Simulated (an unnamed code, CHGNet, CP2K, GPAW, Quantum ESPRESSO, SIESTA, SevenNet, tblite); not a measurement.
**Other levels on void in Rb2H4Pd (98 atoms)**

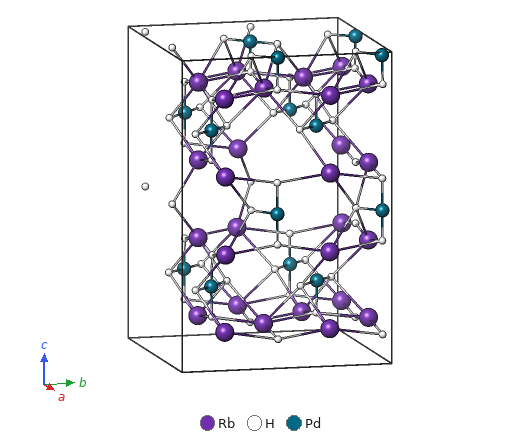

The cell (rubidium purple, hydrogen white, palladium blue). Bonds to atoms that aren't drawn are left out.

The cell holds 98 atoms: 28 Rb, 56 H and 14 Pd. Cell: a = 11.654 Å, b = 11.654 Å, c = 16.990 Å, α = 90.0°, β = 90.0°, γ = 90.0°. It derives from Rb2H4Pd (P4_2/mnm (measured, COD)), repeated 2×2×2. P4_2/mnm (COD entry) Rb2H4Pd (cell 5.827, 5.827, 8.495, 90, 90, 90), 2 x 2 x 2 conventional cells, the 4 Rb, 8 H, 2 Pd nearest the centre removed; not relaxed, displaced by a Gaussian of 0.02 Å. Then every atom was moved at random, 0.02 Å r.m.s. a Cartesian component (hydrogen 0.6 of that). Nearest the centre at fractional (0.520, 0.540, 0.507): Rb44 at 3.77 Å, Rb31 at 3.90 Å, Rb68 at 3.92 Å, Rb55 at 4.05 Å, H73 at 4.66 Å, H48 at 4.73 Å, H37 at 4.81 Å, H74 at 4.91 Å.

Geometry: as built.

The reference, a calculation:

* method: Kohn-Sham DFT, PBE, SSSP efficiency 1.3.0 pseudopotentials, plane waves (Quantum ESPRESSO 7.5); sssp-pbe-1.3.0-efficiency, cutoffs 45/360 Ry, Γ point
* r.m.s. force component: 0.3605 eV/Å
* longest force: 2.036 eV/Å
* pressure: 0.0007 GPa
* time: 6.1 min on 4 MPI ranks of Arm Neoverse V2, shared host
* CPU time: 25 min

Runs, in no order:
A. tblite GFN1-xTB: GFN1-xTB tight binding, diagonalisation
B. SevenNet 0 potential: machine-learned interatomic potential SevenNet 0, trained on PBE(+U) plane-wave data
C. SIESTA PBE, TZP, shift 0.01 Ry, mesh 300 Ry: Kohn-Sham DFT, PBE, PseudoDojo 0.4.1 norm-conserving pseudopotentials (converted to PSML), numerical atomic orbitals (TZP), diagonalisation
D. CP2K PBE, DZVP-MOLOPT-SR, 300/50 Ry, diagonalisation: Kohn-Sham DFT, PBE, GTH-PBE pseudopotentials, Gaussian and plane waves, DZVP-MOLOPT-SR-GTH, diagonalisation
E. QE PBE, sssp-1.3.0-efficiency, 30/240 Ry: Kohn-Sham DFT, PBE, SSSP efficiency 1.3.0 pseudopotentials, plane waves

In doubt: a PseudoDojo file used here is known to give poor structures and forces (SIESTA), which bears on pressures, cells, forces and phonons.

**Question.** Rank the runs by how far their forces lie from the reference's, least first.

E, C, D, B, A.

```
                                                    run  Δ force, r.m.s. (meV/Å)  share of r.m.s. force (%)  CPU time
            E. QE PBE, sssp-1.3.0-efficiency, 30/240 Ry                     14.3                       3.98    14 min
         C. SIESTA PBE, TZP, shift 0.01 Ry, mesh 300 Ry                     33.6                       9.33         -
D. CP2K PBE, DZVP-MOLOPT-SR, 300/50 Ry, diagonalisation                     54.3                       15.1         -
                                B. SevenNet 0 potential                      142                       39.5         -
                                     A. tblite GFN1-xTB                      223                       61.8         -
```

Periodic xTB results under one method name differ between programs and library versions. Machine-learned potentials mimic data converged in k, so the reference's own k-point error enters their differences. The runs have no spin polarisation, so any moments at edges, vacancies or dangling bonds can't form. The electronic-structure runs sample only Γ, in a cell whose shortest periodic width is 12 Å, which is coarse for a cell with partly filled levels.

[Logs are printed without paths, hosts, clocks, repeated set-up lines and the standing remarks that a program may print on its own settings, such as how far it seeks lower states.]

[Hosts, paths, dates, database ids (printed as entryN), source tags and the programs' standing remarks are cut or masked in the printed files.]
